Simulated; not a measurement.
## Single-point calculation, with input and output: SrGaGeH

SrGaGeH (P3m1, 4 atoms in the cell), computed with DFT, PBEsol, all-electron LAPW, scalar-relativistic; levels at fixed fractional wave vectors of a strained or displaced cell, no spin polarisation.

The structure derives from an entry of the Crystallography Open Database. It belongs to a series of runs on one base structure; here: film at in-plane strain +0.02. Figures and captions count atoms from 1; the log counts them from 0 in places.

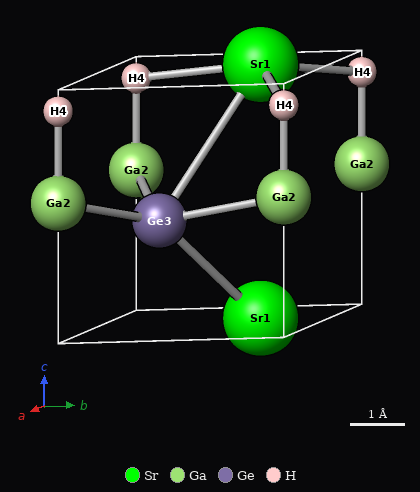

Figure 1. The structure (ball-and-stick view of the cell of the calculation, seen slightly off an axis; atoms are numbered from 1 in the order of the input).

## The input
```yaml
crystal:
  lattice:
    - [4.28244054708, 0.0, 0.0]
    - [-2.14122027354, 3.70870230397, 0.0]
    - [0.0, 0.0, 4.79836959552]
  atoms:
    - { symbol: Sr, position: [0.333333333333, 0.666666666667, -0.003491751038] }
    - { symbol: Ga, position: [0.0, 0.0, 0.55295793397] }
    - { symbol: Ge, position: [0.666666666667, 0.333333333333, 0.433321535724] }
    - { symbol: H, position: [0.0, 0.0, 0.915812281344] }
kpoints:
  mp_grid: { grid: [10, 10, 8] }
scf:
  occupations: { method: fixed }
  convergence: { dr2_threshold: 1.0e-10 }
hamiltonian:
  xc: pbesol
  pseudopotentials: { kind: all_electron, lapw: { basis_error: 0.0005 } }
output:
  forces: true
  stress: true
  eigenstates:
    kpoints:
      - [0.0, 0.0, 0.0]
      - [0.5, -0.5, 0.0]
      - [0.0, 0.5, 0.0]
      - [0.5, 0.0, 0.0]
      - [0.0, 0.0, 0.5]
      - [-0.5, 0.0, -0.5]
      - [-0.5, 0.5, 0.5]
      - [0.0, -0.5, 0.5]
  eigenvalues: true
```

Run as:
```bash
dft run input.yaml --threads 1 --pin off --max-ram 3072MiB --backend cpu --events-out ev --progress --plain --runs-dir out
```

## The program's output
```
LAPW: plane waves up to 10.192 Å⁻¹, error target 5.0e-4 eV per atom; small_component_spin mean_spin; H in spheres of 0.582 Å, 1 of its electrons in bands, Dirac shells []; Ga in spheres of 1.159 Å, 21 of its electrons in bands, Dirac shells []; Ge in spheres of 1.159 Å, 22 of its electrons in bands, Dirac shells []; Sr in spheres of 1.159 Å, 28 of its electrons in bands, Dirac shells [] (how accurate: hamiltonian.pseudopotentials.lapw.basis_error, Limitations)
Engine: dft, x86_64-unknown-linux-gnu
Pseudopotentials: kind: all_electron
Pseudopotential: Sr, LAPW, valence charge 28, lapw/all_electron/scalar/gaussian/Sr, Koelling and Harmon's equation, gaussian nucleus
Pseudopotential: Ga, LAPW, valence charge 21, lapw/all_electron/scalar/gaussian/Ga, Koelling and Harmon's equation, gaussian nucleus
Pseudopotential: Ge, LAPW, valence charge 22, lapw/all_electron/scalar/gaussian/Ge, Koelling and Harmon's equation, gaussian nucleus
Pseudopotential: H, LAPW, valence charge 1, lapw/all_electron/scalar/gaussian/H, Koelling and Harmon's equation, gaussian nucleus
Functional definition: PBEsol
  exchange = pbesol_x
  correlation = pbesol_c
davidson cushion auto → on  (no smearing: the cushion is to keep the highest requested band from converging to the state above it; pin scf.eigensolver.cushion to override)
Crystal: 4 atoms, lattice volume = 76.209 Å³
Basis set: ecut = 395.7684939706714 eV, 1329 PW (Γ), exchange–correlation at level 2
Bands: 44, of which v1, the nominal top of the filled ones, is band 36 counted from 1 (35 counted from 0)
Symmetry: 6 space group operations
Space group: P3m1 (ITA 156), of the structure as read, at distance tolerance 4.2e-5 Å
k-points: 94 of 800 (time reversal used)
Non-local potential: Sr, projectors of the file, none
Non-local potential: Ga, projectors of the file, none
Non-local potential: Ge, projectors of the file, none
Non-local potential: H, projectors of the file, none
Initial density: superposition of atomic densities (chi_scale 0.1, normalization cell, long waves kept (reshape's long-wave potential 0.00 eV rms))
Initial wavefunctions: plane waves of lowest kinetic energy (no species holds an atomic orbital)
Functional: x = pbesol(κ = 0.804, μ = 0.12345679012345678), c = pbesol(β = 0.046)
iter 1 solved again at ethr=1.45e-3 eV; its pass at ethr=1.00e-1 eV (dr2=1.05e0 eV) is discarded
SCF iter   1: F=—  HF=-196420.182295 eV  |F-HF|=—  |Δ(HF+E_count)|=         —  Δρ=3.40e-2  dr2=1.05e0  ethr=1.45e-3  ⟨swp⟩=2.0  Hψ=25736  notcnv=0
preconditioner: auto → Resta (q_TF=auto, 2.703 Å⁻¹)  ε∞=2.8  [insulator: Δε(μ)=0.444 eV  Ē_g=18.974 eV  n_scr=22 (ndim 8)  ℏωp=25.5 eV  f_vac=0.000  ε∞_Penn≈2.8]
SCF iter   2: F=—  HF=-196419.824521 eV  |F-HF|=—  |Δ(HF+E_count)|=   3.58e-1  Δρ=1.66e-2  dr2=2.75e-1  ethr=1.45e-3  ⟨swp⟩=3.0  Hψ=12329  notcnv=0
SCF iter   3: F=—  HF=-196419.763022 eV  |F-HF|=—  |Δ(HF+E_count)|=   6.15e-2  Δρ=5.69e-3  dr2=3.07e-2  ethr=3.82e-4  ⟨swp⟩=3.0  Hψ=12673  notcnv=0
SCF iter   4: F=—  HF=-196419.730027 eV  |F-HF|=—  |Δ(HF+E_count)|=         —  Δρ=2.28e-3  dr2=4.83e-3  ethr=4.27e-5  ⟨swp⟩=3.0  Hψ=12733  notcnv=0
the basis was enlarged: its passes take 238.7 KiB over the memory plan, 1 of 1 planned eigensolver slots
iter 5 solved again at ethr=4.39e-7 eV; its pass at ethr=6.71e-6 eV (dr2=3.16e-4 eV) is discarded
SCF iter   5: F=—  HF=-196419.730991 eV  |F-HF|=—  |Δ(HF+E_count)|=   9.64e-4  Δρ=5.22e-4  dr2=3.16e-4  ethr=4.39e-7  ⟨swp⟩=2.0  Hψ=22063  notcnv=0
SCF iter   6: F=—  HF=-196419.730383 eV  |F-HF|=—  |Δ(HF+E_count)|=   6.08e-4  Δρ=2.63e-4  dr2=6.23e-5  ethr=4.39e-7  ⟨swp⟩=3.0  Hψ=12740  notcnv=0
SCF iter   7: F=—  HF=-196419.730403 eV  |F-HF|=—  |Δ(HF+E_count)|=   1.96e-5  Δρ=9.19e-5  dr2=5.48e-6  ethr=8.66e-8  ⟨swp⟩=3.0  Hψ=13238  notcnv=0
SCF iter   8: F=—  HF=-196419.730403 eV  |F-HF|=—  |Δ(HF+E_count)|=   3.75e-7  Δρ=3.22e-5  dr2=8.35e-7  ethr=7.61e-9  ⟨swp⟩=3.0  Hψ=12962  notcnv=0
SCF iter   9: F=—  HF=-196419.730403 eV  |F-HF|=—  |Δ(HF+E_count)|=   8.42e-8  Δρ=6.41e-6  dr2=4.37e-8  ethr=1.16e-9  ⟨swp⟩=3.0  Hψ=13205  notcnv=0
SCF iter  10: F=—  HF=-196419.730403 eV  |F-HF|=—  |Δ(HF+E_count)|=   2.04e-8  Δρ=2.15e-6  dr2=4.75e-9  ethr=6.08e-11  ⟨swp⟩=3.0  Hψ=13290  notcnv=0
SCF iter  11: F=—  HF=-196419.730403 eV  |F-HF|=—  |Δ(HF+E_count)|=   5.01e-9  Δρ=6.32e-7  dr2=3.47e-10  ethr=9.72e-12 (applied; sched 6.60e-12)  ⟨swp⟩=3.0  Hψ=12781  notcnv=0
SCF iter  12: F=—  HF=-196419.730403 eV  |F-HF|=—  |Δ(HF+E_count)|=   1.22e-9  Δρ=3.12e-7  dr2=9.88e-11  ethr=9.08e-12 (applied; sched 1.00e-12)  ⟨swp⟩=2.0  Hψ=12106  notcnv=0
SCF iter  13: F=-196419.730403 eV  HF=-196419.730403 eV  |F-HF|=2.62e-10  |Δ(HF+E_count)|=  2.62e-10  Δρ=1.40e-7  dr2=1.79e-11  ethr=9.08e-12 (applied; sched 1.00e-12)  ⟨swp⟩=2.0  Hψ=12106  notcnv=0
SCF 1 converged in 13 iterations: F = -196419.730403 eV  dr2 = 1.79e-11
```

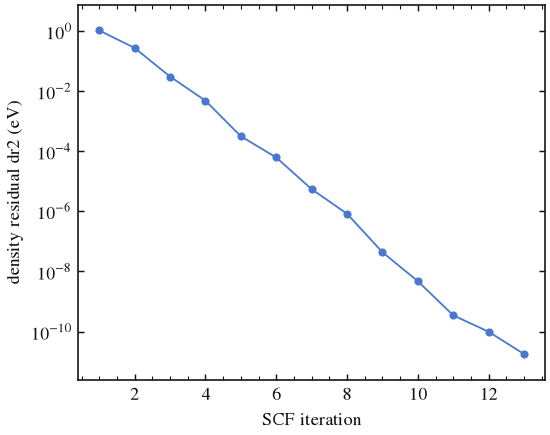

Figure 2. Convergence of the self-consistent field: density residual dr2 against the SCF iteration. The residual falls at every step.

```
NSCF: frozen V_eff on 8 k-points
SCF converged after 13 iterations
Free energy (F): -196419.730403 eV
Harris-Foulkes:  -196419.730403 eV  (|F-HF|=2.62e-10)
Internal energy: -196419.730403 eV  (E = F + TS)
E sigma→0 (E₀):  -196419.730403 eV
Fermi energy:    10.322429 eV
--- Per-component energies (eV) ---
  E_band       = -5083.127042
  E_kinetic    = 201198.571978
  E_xc         = -6968.093230
  E_electrostatic = -390650.209151  (all electrons and nuclei)
  E_smearing   = -0.000000  (= −TS)
  E_closure    = 0.000000  (closes the sum)
  E_atoms      = -196404.168251  (free atoms, spherical and without spin; not in F)
  Σ components = -196419.730403   (vs F -196419.730403, Δ=0.00e0)
  Basis errors (estimates in eV, not in F): energy 2.2e-4 per atom: plane waves 2.0e-4 (1.2e-4 summed), levels above the bands 0.0e0, relativity 4.4e-8, radial functions 2.1e-5, core shells 2.6e-10; eigenvalues (radial functions only) 3.1e-6; not estimated: angular momenta, meshes, grids; target (lapw.basis_error) 5.0e-4; muffin-tin radii H 0.582 Å, Ga 1.159 Å, Ge 1.159 Å, Sr 1.159 Å
--- Forces (eV/Å), atoms counted from 1 ---
  atom   1  Sr    -0.00000000     0.00000000     0.00070856
  atom   2  Ga     0.00000000     0.00000000     0.00227201
  atom   3  Ge     0.00000000     0.00000000    -0.00096923
  atom   4  H     -0.00000000    -0.00000000    -0.00201044
  max |Σ_I F_I| component: 9.02e-7 eV/Å
--- Stress (GPa, compression-positive) ---
       -2.875012       0.000000       0.000000
        0.000000      -2.875012      -0.000000
        0.000000       0.000000      -0.004440
  P = ⅓ Tr σ = -1.9182 GPa (-19.182 kbar)
--- Band table (eV; the first three rows and the last of 94) ---
  k-point 0: bands = ["-317.1313", "-239.7385", "-239.7286", "-239.7286", "-152.4271", "-133.1917", "-111.9349", "-111.9316", "-111.9316", "-111.9244", "-111.9244", "-99.7508", "-99.7508", "-99.6991", "-84.1000", "-84.0875", "-84.0875", "-24.9238", "-13.7343", "-13.7343", "-13.6751", "-13.6751", "-13.6617", "-7.0748", "-6.9038", "-6.9038", "-4.7363", "-4.6726", "-4.6726", "-4.6373", "-4.6373", "-0.2408", "5.5447", "8.6123", "9.4199", "9.4199", "10.6763", "13.4481", "13.4481", "14.2875", "14.6493", "14.6493", "14.8698", "14.8698"]
  k-point 1: bands = ["-317.1313", "-239.7385", "-239.7286", "-239.7286", "-152.4271", "-133.1917", "-111.9349", "-111.9316", "-111.9316", "-111.9244", "-111.9244", "-99.7508", "-99.7508", "-99.6991", "-84.1000", "-84.0875", "-84.0875", "-24.9236", "-13.7343", "-13.7343", "-13.6752", "-13.6752", "-13.6616", "-7.0881", "-6.9031", "-6.9031", "-4.7349", "-4.6730", "-4.6730", "-4.6371", "-4.6371", "-0.1586", "5.2558", "8.8149", "9.4863", "9.4863", "10.7987", "13.0142", "13.0142", "14.2638", "14.4395", "14.4395", "15.1150", "15.3846"]
  k-point 2: bands = ["-317.1313", "-239.7385", "-239.7286", "-239.7286", "-152.4271", "-133.1917", "-111.9349", "-111.9316", "-111.9316", "-111.9244", "-111.9244", "-99.7508", "-99.7508", "-99.6991", "-84.1000", "-84.0875", "-84.0875", "-24.9231", "-13.7343", "-13.7343", "-13.6753", "-13.6753", "-13.6614", "-7.1197", "-6.9015", "-6.9015", "-4.7314", "-4.6740", "-4.6740", "-4.6365", "-4.6365", "0.0579", "4.6443", "9.2542", "9.6678", "9.6678", "10.9949", "12.4279", "12.4279", "13.7590", "13.7913", "13.7913", "15.7481", "16.5521"]
  k-point 93: bands = ["-317.1313", "-239.7385", "-239.7286", "-239.7286", "-152.4271", "-133.1917", "-111.9349", "-111.9316", "-111.9316", "-111.9244", "-111.9244", "-99.7508", "-99.7508", "-99.6991", "-84.1000", "-84.0875", "-84.0875", "-24.9098", "-13.7340", "-13.7329", "-13.6766", "-13.6754", "-13.6587", "-7.0851", "-7.0747", "-7.0226", "-4.7022", "-4.6880", "-4.6598", "-4.6345", "-4.6319", "2.0864", "3.2126", "5.9853", "7.2089", "8.7902", "12.7101", "13.7821", "14.5685", "15.1093", "15.7172", "15.9481", "16.4292", "16.9574"]
```

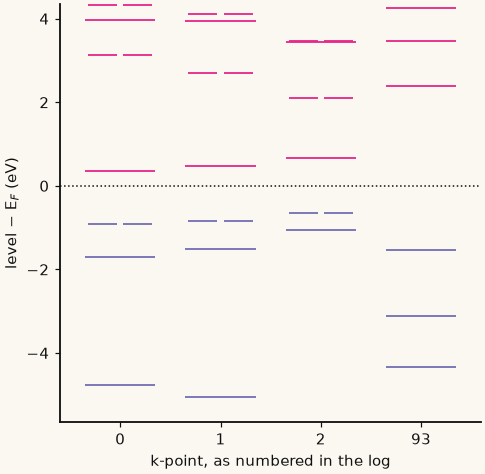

Figure 3. Kohn–Sham levels near the Fermi level (dotted) at the few k-points that the log prints; levels within 0.02 eV of each other stand side by side. Among these points the highest filled and lowest empty levels are 1.01 eV apart; the gap on the full mesh, 0.06 eV, has an edge at a point that isn't printed.

## Key numbers

```json
{"quantity": "outcome", "value": "converged"}
{"quantity": "space group (tolerance 0.01 Å)", "value": "P3m1 (156)"}
{"quantity": "electrons in bands (core shells apart)", "value": "72"}
{"quantity": "free energy", "value": "−196419.7304 eV"}
{"quantity": "Fermi energy", "value": "10.322 eV"}
{"quantity": "gap on the k-point mesh", "value": "0.06 eV"}
{"quantity": "pressure", "value": "−1.92 GPa"}
{"quantity": "largest force (length of the vector)", "value": "0.002 eV/Å"}
{"quantity": "hardware", "value": "1 thread of Intel Xeon (Granite Rapids), 64 GiB of memory available, shared host"}
{"quantity": "wall time", "value": "2 min"}
{"quantity": "peak memory", "value": "0.95 GiB"}
```
